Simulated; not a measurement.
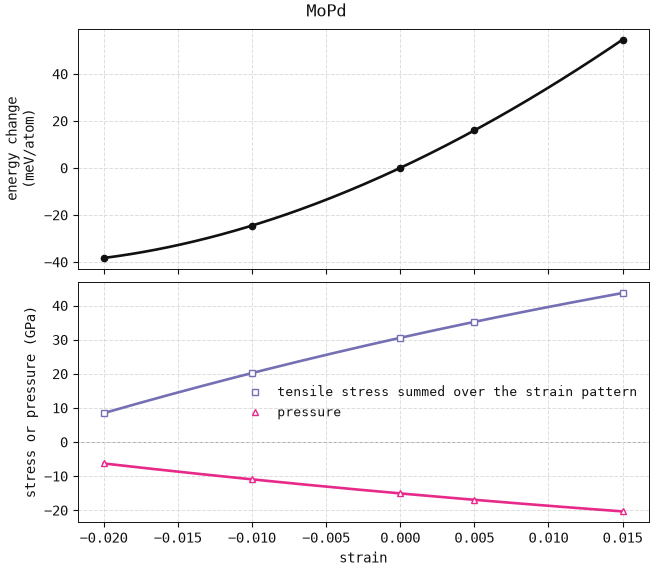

Calculation: homogeneous strain of a crystal along one Voigt pattern with engineering shear, fractional coordinates fixed, by plane-wave density functional theory with PAW datasets, free energies less that of the undisturbed cell, pressure positive in compression; scalar-relativistic. Level: LDA, no spin polarisation.

wave cutoff 420 eV; k mesh 21×21×21; occupations Gaussian; smearing width 0.15 eV; k shift (0, 0, 0) (mesh steps); start as given; strain pattern (1, 1, 0, 0, 0, 0) (xx yy zz yz xz xy with engineering shear).

Starting cell:
```yaml
crystal:
  lattice:
    - [1.38767, 0.80117, 4.64477]
    - [-1.38767, 0.80117, 4.64477]
    - [0.00000, -1.60234, 4.64477]
  atoms:
    - { symbol: Mo, position: [0.00000, 0.00000, 0.00000] }
    - { symbol: Pd, position: [0.50000, 0.50000, 0.50000] }
```

Caption: Energy change, tensile stress summed over the strain pattern and pressure against strain for MoPd, space group R-3m (No. 166).

The energy falls towards negative values, so the start isn't a stationary minimum along this path. The energy change rises from −38.31 meV/atom at strain −0.020 to 54.58 meV/atom at 0.015. The tensile stress summed over the strain pattern rises from 8.5 GPa at strain −0.020 to 43.7 GPa at 0.015. The pressure falls from −6.3 GPa at strain −0.020 to −20.3 GPa at 0.015.

Limits of the calculation: reference crystal is not relaxed.

Time and hardware: 5 of the runs behind this (LDA single point; inputs of 2 atoms) took 22 to 23 s of wall time each (median 23 s), on one thread (processor not recorded). The program was a development build.
